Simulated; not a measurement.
## Geometry relaxation, with input and output: LiTaSe2 (part 1 of 2)

The run: geometry relaxation of LiTaSe2 (P-3m1, 4 atoms in the cell). Method and program: DFT LDA, scalar-relativistic, plane waves, PAW, spin-polarised.

The structure derives from a Materials Project entry. Figures and captions count atoms from 1; the log counts them from 0 in places.

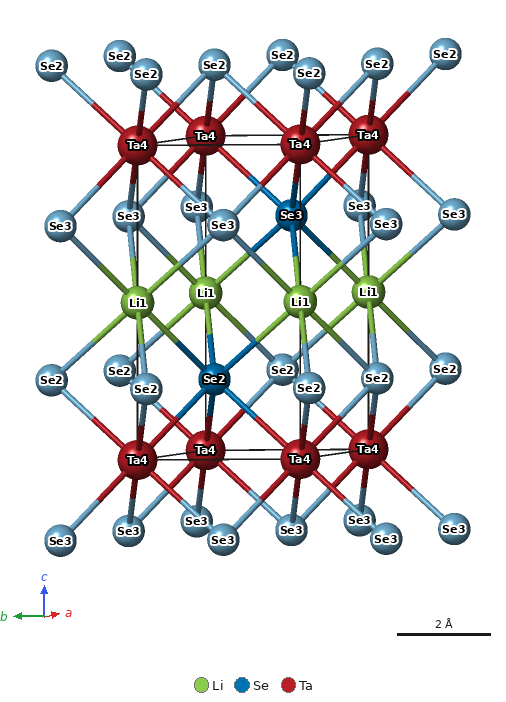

The structure as given in the input (ball-and-stick view of the cell of the calculation, seen at an oblique angle; neighbours outside the cell are drawn fainter; atoms are numbered from 1 in the order of the input).

**Summary**

```tsv
quantity	value
outcome	converged
space group (tolerance 0.01 Å)	P-3m1 (164)
electrons treated	48
free energy	−20654.4166 eV
Fermi energy	11.616 eV
gap on the k-point mesh	none (metallic)
net moment of the cell	0.00 μB
integrated absolute moment	0.00 μB
pressure	−4.97 GPa
final volume	74.51 Å³
largest force (length of the vector) at the end	0.008 eV/Å
final cell	a = 3.516 Å, b = 3.516 Å, c = 6.958 Å, α = 90.00°, β = 90.00°, γ = 120.00°
hardware	4 threads of Arm Neoverse V2, 24 GiB of memory available, shared host
wall time	23 s (CPU time 87 s)
peak memory	0.62 GiB
```

**Remarks**

Warnings of the run: some starting moments were not kept. Spin–orbit coupling is left out, which matters for Ta.

**Input file**
```yaml
crystal:
  lattice:
    - [3.5473358547, 0.0, 0.0]
    - [-1.7736679274, 3.0720829659, 0.0]
    - [0.0, 0.0, 6.8371978731]
  atoms:
    - { symbol: Li, position: [0.0, 0.0, 0.5] }
    - { symbol: Se, position: [0.3333333333, 0.6666666667, 0.245181] }
    - { symbol: Se, position: [0.6666666667, 0.3333333333, 0.754819] }
    - { symbol: Ta, position: [0.0, 0.0, 0.0], spin: 0.05 }
basis:
  ecutwfc: 420
  ecutrho_ratio: 4
kpoints:
  mp_grid: { grid: [12, 12, 6] }
hamiltonian:
  xc: lda
scf:
  occupations: { method: gaussian, width: 0.05 }
  lower_state_search: "off"
output:
  forces: true
  stress: true
  eigenvalues: true
  populations: true
magnetization:
  spin_polarized: true
relax:
  f_tol: 0.02
  max_steps: 40
  cell: { stress_tol: 0.2, fix: [volume] }
checkpoint:
  read: start.run
  write: ck
  compress: false
  write_wavefunctions: false
  write_every: 100000
```

Launch command:
```bash
dft run input.yaml --threads 4 --pin off --max-ram 9216MiB --backend cpu --events-out ev --progress --plain --runs-dir out
```

**The program's output**
```
Warning: checkpoint.read: spin seed differs: saved 1f34e78448e5…, current 5625c4f39371…; the loaded state replaces the seed-built initial guess (but the starting_ns of a DFT+U solve that opens without the state's occupation matrices), so the run may converge into the producing seed's basin, or, where the symmetry group that follows from this deck's starting moments and starting_ns does not hold the saved magnetisation, lose that magnetisation at its first build. Where atoms have moved since the state was saved, this difference can also decide whether moments are moved with them. A self-consistent run of this deck without the state starts from its starting moments and, under a DFT+U term, its starting_ns
Engine: dft, aarch64-unknown-linux-gnu
Pseudopotentials: kind: paw
Pseudopotential: Li, paw, valence charge 3, recommended cutoff 420 eV (normal), Li.paw
Pseudopotential: Se, paw, valence charge 16, recommended cutoff 420 eV (normal), Se.paw
Pseudopotential: Ta, paw, valence charge 13, recommended cutoff 420 eV (normal), Ta.paw
Functional definition: SPW92
  exchange = slater_x
  correlation = pw_c
Crystal: 4 atoms, lattice volume = 74.510 Å³
Basis set: ecut = 420 eV, 1469 PW (Γ)
Bands: 29, of which v1, the nominal top of the filled ones, is band 24 counted from 1 (23 counted from 0)
Symmetry: 12 space group operations
Space group: P-3m1 (ITA 164), of the structure as read, at distance tolerance 4.2e-5 Å
Magnetic group: BNS 164.85 (UNI 1315), of the structure as read, at distance tolerance 4.2e-5 Å
k-points: 100 of 864
Non-local potential: Li, projectors of the file, l = 0: 3, l = 1: 2, l = 2: 1
Non-local potential: Se, projectors of the file, l = 0: 2, l = 1: 2, l = 2: 3, l = 3: 1
Non-local potential: Ta, projectors of the file, l = 0: 3, l = 1: 2, l = 2: 2, l = 3: 1
PAW form: soft (Blöchl's): semilocal exchange-correlation on the pseudo side does not see the compensation charge
PAW frozen core: Se, regenerated for the run's functional, and the local potential with it (the file was generated under x = pbe(κ = 0.804, μ = 0.2195149727645171), c = pbe(β = 0.06672455060314922))
PAW frozen core: Ta, regenerated for the run's functional, and the local potential with it (the file was generated under x = pbe(κ = 0.804, μ = 0.2195149727645171), c = pbe(β = 0.06672455060314922))
PAW one-centre angular grid: Li, 110 points (default); XC on 64 Gauss nodes
PAW one-centre angular grid: Se, 590 points (default); XC on 64 Gauss nodes
PAW one-centre angular grid: Ta, 590 points (default); XC on 64 Gauss nodes
Initial density: read from a saved state, or passed on in memory by an earlier SCF of this step, an earlier step, the calling program or the single point that the run made first
Stability of the state it starts from, as read at its close in the collinear treatment: not read negative (Ritz values of 1 − χ₀K, real part plus size of imaginary part, from 0.92 to 1.0, by its mixing steps under the symmetry group of the SCF that read it); its run was given moments
Starting moments: Σ|m| = 0.05 μB on 1 of 4 sites; this step starts from the density that it was given
Initial wavefunctions: pseudopotential atomic-orbital guess
Functional: x = slater, c = lda
iter 1 solved again at ethr=9.32e-9 eV; its pass at ethr=3.10e-3 eV (dr2=4.47e-6 eV) is discarded
SCF iter   1: F=—  HF=-20654.391660 eV  |F-HF|=—  |Δ(HF+E_count)|=         —  Δρ=4.28e-7 (↑4.28e-7 ↓4.26e-7)  dr2=8.38e-10  dr2_m=3.82e-12  M=0.000 μB ∫|m|=0.000 μB  β_m=0.30  ethr=9.32e-9  ⟨swp⟩=3.4  Hψ=41403  notcnv=0
preconditioner: auto → Kerker (q_TF=auto, 2.535 Å⁻¹)  [metal: Δε(μ)=0.004 eV  Ē_g=8.424 eV  σ=0.050 eV  W_gap=0.04  n_scr=22 (ndim 8)  ℏωp=18.3 eV  f_vac=0.001  D(μ)=1.82/eV (n_scr^D=10)]
spin=Collinear: Kerker preconditioning applied to the charge; magnetization (m = ρ↑ − ρ↓) channel mixes plain (no charge-response kernel on spin).
SCF iter   2: F=-20654.391660 eV  HF=-20654.391660 eV  |F-HF|=1.56e-10  |Δ(HF+E_count)|=   1.95e-7  Δρ=3.52e-7 (↑3.52e-7 ↓3.49e-7)  dr2=6.16e-10  dr2_m=2.51e-12  M=0.000 μB ∫|m|=0.000 μB  ethr=1.75e-12  ⟨swp⟩=4.9  Hψ=19156  notcnv=0
WARN: the starting moments were not kept: the SCF closed with an absolute magnetisation of 3.2e-6 μB, where they sum to 0.05 μB in size (1 site). That is at most 0.1 of that sum. Measured as dr2_m measures the in/out step, that magnetisation stands 1.0e-12 eV from none, at or under the dr2_threshold of 1.0e-7 eV: it is no larger than a step whose dr2_m would equal this threshold. The system may hold no moment; this SCF shows only that its start led to no more than that. This SCF took its magnetisation from a saved state (the deck's checkpoint.read, a session's seed or a resume), or from the single point or search that the run made first, and not from the starting moments. Where the run's atoms have moved since that state, how it is taken is a key of its own (checkpoint.density_extrapolation: follow_atoms, where typed, takes the whole of its magnetisation to them with its atoms, but for some exceptions; the density_extrapolation keyword of a session's seed is the same key). To be rid of a resumed run's state, run its deck in a fresh run directory. To be rid of the state of a single point that the run made first, give starting moments in the input or, where a deck that gives them still makes one, type scf.lower_state_search: off. To try another start, run it without that state.
SCF 1 converged in 2 iterations: F = -20654.391660 eV  dr2 = 6.16e-10
  greatest PAW one-centre occupation: 1.000 electrons in one spin orbital (limit 2), on the Ta atom at site 3 (counted from 0), in its partial waves of l = 0
relax step   1: F+E_penalty+E_count = -20654.39165984 eV  Δ(F+E_penalty+E_count) = +0.000e0 eV  max|allowed force component| = 4.722e-1 eV/Å  Δτ_max = 0.0000 Å  P = -6.953 GPa  Ω = 74.510 Å³  fix = [volume]  reactions: volume -6.953 GPa  (2 SCF iters, dr2 threshold 1.00e-7 eV, accepted)
Initial density: handed on by an earlier stage of this run
Initial wavefunctions: those handed on with the density
iter 1 solved again at ethr=4.42e-5 eV; its pass at ethr=3.10e-3 eV (dr2=2.12e-2 eV) is discarded
SCF iter   1: F=—  HF=-20654.395398 eV  |F-HF|=—  |Δ(HF+E_count)|=         —  Δρ=3.54e-3 (↑3.54e-3 ↓3.54e-3)  dr2=2.33e-2  dr2_m=5.59e-8  M=0.000 μB ∫|m|=0.000 μB  β_m=0.30  ethr=4.42e-5  ⟨swp⟩=1.0  Hψ=25892  notcnv=0
preconditioner: auto → Kerker (q_TF=auto, 2.535 Å⁻¹)  [metal: Δε(μ)=0.017 eV  Ē_g=8.606 eV  σ=0.050 eV  W_gap=0.19  n_scr=22 (ndim 8)  ℏωp=18.3 eV  f_vac=0.007  D(μ)=1.68/eV (n_scr^D=4)]
spin=Collinear: Kerker preconditioning applied to the charge; magnetization (m = ρ↑ − ρ↓) channel mixes plain (no charge-response kernel on spin).
SCF iter   2: F=—  HF=-20654.391806 eV  |F-HF|=—  |Δ(HF+E_count)|=   3.59e-3  Δρ=2.52e-3 (↑2.52e-3 ↓2.52e-3)  dr2=1.13e-2  dr2_m=3.05e-8  M=0.000 μB ∫|m|=0.000 μB  β_m=0.64  ethr=4.42e-5  ⟨swp⟩=1.0  Hψ=5800  notcnv=0
SCF iter   3: F=—  HF=-20654.388404 eV  |F-HF|=—  |Δ(HF+E_count)|=   3.40e-3  Δρ=3.13e-4 (↑3.13e-4 ↓3.13e-4)  dr2=3.15e-4  dr2_m=4.68e-10  M=0.000 μB ∫|m|=0.000 μB  β_m=0.82  ethr=2.35e-5  ⟨swp⟩=2.0  Hψ=8630  notcnv=0
SCF iter   4: F=—  HF=-20654.388384 eV  |F-HF|=—  |Δ(HF+E_count)|=   2.04e-5  Δρ=1.02e-4 (↑1.02e-4 ↓1.02e-4)  dr2=4.73e-5  dr2_m=2.70e-12  M=0.000 μB ∫|m|=0.000 μB  β_m=0.90  ethr=6.55e-7  ⟨swp⟩=2.0  Hψ=9771  notcnv=0
SCF iter   5: F=—  HF=-20654.388375 eV  |F-HF|=—  |Δ(HF+E_count)|=   9.13e-6  Δρ=3.45e-5 (↑3.45e-5 ↓3.45e-5)  dr2=7.47e-6  dr2_m=6.49e-13  M=0.000 μB ∫|m|=0.000 μB  β_m=0.82  ethr=9.85e-8  ⟨swp⟩=2.0  Hψ=10264  notcnv=0
SCF iter   6: F=—  HF=-20654.388371 eV  |F-HF|=—  |Δ(HF+E_count)|=   3.52e-6  Δρ=1.96e-5 (↑1.96e-5 ↓1.96e-5)  dr2=2.89e-6  dr2_m=5.42e-13  M=-0.000 μB ∫|m|=0.000 μB  β_m=0.91  ethr=1.56e-8  ⟨swp⟩=2.0  Hψ=10236  notcnv=0
SCF iter   7: F=-20654.388371 eV  HF=-20654.388371 eV  |F-HF|=2.24e-7  |Δ(HF+E_count)|=   2.99e-7  Δρ=5.06e-6 (↑5.06e-6 ↓5.06e-6)  dr2=3.30e-7  dr2_m=1.51e-14  M=-0.000 μB ∫|m|=0.000 μB  ethr=8.33e-10  ⟨swp⟩=2.9  Hψ=20835  notcnv=0
the starting moments were not kept: the SCF closed with an absolute magnetisation of 1.2e-7 μB, where they sum to 0.05 μB in size (1 site). That is at most 0.1 of that sum. Measured as dr2_m measures the in/out step, that magnetisation stands 1.7e-15 eV from none, at or under the dr2_threshold of 4.0e-7 eV: it is no larger than a step whose dr2_m would equal this threshold.
SCF 2 converged in 7 iterations: F = -20654.388371 eV  dr2 = 3.30e-7
relax step   2: F+E_penalty+E_count = -20654.38837054 eV  Δ(F+E_penalty+E_count) = +3.289e-3 eV  max|allowed force component| = 5.793e-1 eV/Å  Δτ_max = 0.0937 Å  P = -2.775 GPa  Ω = 74.510 Å³  energy of the carried Pulay correction = +9.367e-18 eV  fix = [volume]  (7 SCF iters, dr2 threshold 4.00e-7 eV, rejected (line search))
iter 1 solved again at ethr=1.33e-5 eV; its pass at ethr=3.10e-3 eV (dr2=6.36e-3 eV) is discarded
SCF iter   1: F=—  HF=-20654.417805 eV  |F-HF|=—  |Δ(HF+E_count)|=         —  Δρ=1.89e-3 (↑1.89e-3 ↓1.89e-3)  dr2=6.37e-3  dr2_m=1.44e-9  M=0.000 μB ∫|m|=0.000 μB  β_m=0.30  ethr=1.33e-5  ⟨swp⟩=1.9  Hψ=24122  notcnv=0
preconditioner: auto → Kerker (q_TF=auto, 2.535 Å⁻¹)  [metal: Δε(μ)=0.019 eV  Ē_g=8.535 eV  σ=0.050 eV  W_gap=0.21  n_scr=22 (ndim 8)  ℏωp=18.3 eV  f_vac=0.001  D(μ)=1.84/eV (n_scr^D=10)]
spin=Collinear: Kerker preconditioning applied to the charge; magnetization (m = ρ↑ − ρ↓) channel mixes plain (no charge-response kernel on spin).
SCF iter   2: F=—  HF=-20654.416788 eV  |F-HF|=—  |Δ(HF+E_count)|=   1.02e-3  Δρ=1.35e-3 (↑1.35e-3 ↓1.35e-3)  dr2=3.31e-3  dr2_m=7.81e-10  M=0.000 μB ∫|m|=0.000 μB  β_m=0.65  ethr=1.33e-5  ⟨swp⟩=1.0  Hψ=5800  notcnv=0
SCF iter   3: F=—  HF=-20654.415749 eV  |F-HF|=—  |Δ(HF+E_count)|=   1.04e-3  Δρ=1.53e-4 (↑1.53e-4 ↓1.53e-4)  dr2=1.04e-4  dr2_m=8.09e-12  M=0.000 μB ∫|m|=0.000 μB  β_m=0.82  ethr=6.90e-6  ⟨swp⟩=2.1  Hψ=8474  notcnv=0
SCF iter   4: F=—  HF=-20654.415741 eV  |F-HF|=—  |Δ(HF+E_count)|=   7.72e-6  Δρ=4.64e-5 (↑4.64e-5 ↓4.64e-5)  dr2=1.44e-5  dr2_m=1.05e-13  M=0.000 μB ∫|m|=0.000 μB  β_m=0.91  ethr=2.18e-7  ⟨swp⟩=2.0  Hψ=7026  notcnv=0
SCF iter   5: F=—  HF=-20654.415739 eV  |F-HF|=—  |Δ(HF+E_count)|=   2.20e-6  Δρ=1.45e-5 (↑1.45e-5 ↓1.45e-5)  dr2=2.06e-6  dr2_m=1.51e-14  M=-0.000 μB ∫|m|=0.000 μB  β_m=0.96  ethr=2.99e-8  ⟨swp⟩=2.1  Hψ=6694  notcnv=0
SCF iter   6: F=—  HF=-20654.415739 eV  |F-HF|=—  |Δ(HF+E_count)|=   7.86e-7  Δρ=5.76e-6 (↑5.76e-6 ↓5.76e-6)  dr2=4.59e-7  dr2_m=4.65e-15  M=-0.000 μB ∫|m|=0.000 μB  β_m=0.82  ethr=4.28e-9  ⟨swp⟩=2.0  Hψ=10396  notcnv=0
SCF iter   7: F=—  HF=-20654.415739 eV  |F-HF|=—  |Δ(HF+E_count)|=   1.95e-7  Δρ=2.78e-6 (↑2.78e-6 ↓2.78e-6)  dr2=7.05e-8  dr2_m=1.65e-15  M=-0.000 μB ∫|m|=0.000 μB  β_m=0.86  ethr=9.57e-10  ⟨swp⟩=2.0  Hψ=10389  notcnv=0
SCF iter   8: F=—  HF=-20654.415739 eV  |F-HF|=—  |Δ(HF+E_count)|=   8.71e-9  Δρ=1.20e-6 (↑1.20e-6 ↓1.20e-6)  dr2=1.10e-8  dr2_m=1.37e-16  M=-0.000 μB ∫|m|=0.000 μB  β_m=0.93  ethr=1.47e-10  ⟨swp⟩=2.5  Hψ=9498  notcnv=0
SCF iter   9: F=-20654.415739 eV  HF=-20654.415739 eV  |F-HF|=8.73e-11  |Δ(HF+E_count)|=   2.52e-9  Δρ=2.96e-7 (↑2.96e-7 ↓2.96e-7)  dr2=3.50e-10  dr2_m=3.03e-17  M=0.000 μB ∫|m|=0.000 μB  ethr=1.33e-12  ⟨swp⟩=3.0  Hψ=20592  notcnv=0
the starting moments were not kept: the SCF closed with an absolute magnetisation of 4.5e-9 μB, where they sum to 0.05 μB in size (1 site). That is at most 0.1 of that sum. Measured as dr2_m measures the in/out step, that magnetisation stands 1.5e-18 eV from none, at or under the dr2_threshold of 6.4e-10 eV: it is no larger than a step whose dr2_m would equal this threshold.
SCF 3 converged in 9 iterations: F = -20654.415739 eV  dr2 = 3.50e-10
relax step   3: F+E_penalty+E_count = -20654.41573926 eV  Δ(F+E_penalty+E_count) = -2.408e-2 eV  max|allowed force component| = 3.709e-2 eV/Å  Δτ_max = 0.0446 Å  P = -5.206 GPa  Ω = 74.510 Å³  fix = [volume]  reactions: volume -5.206 GPa  (9 SCF iters, accepted)
Basis set: ecut = 420 eV, 1445 PW (Γ)
iter 1 solved again at ethr=1.13e-6 eV; its pass at ethr=3.10e-3 eV (dr2=5.44e-4 eV) is discarded
```
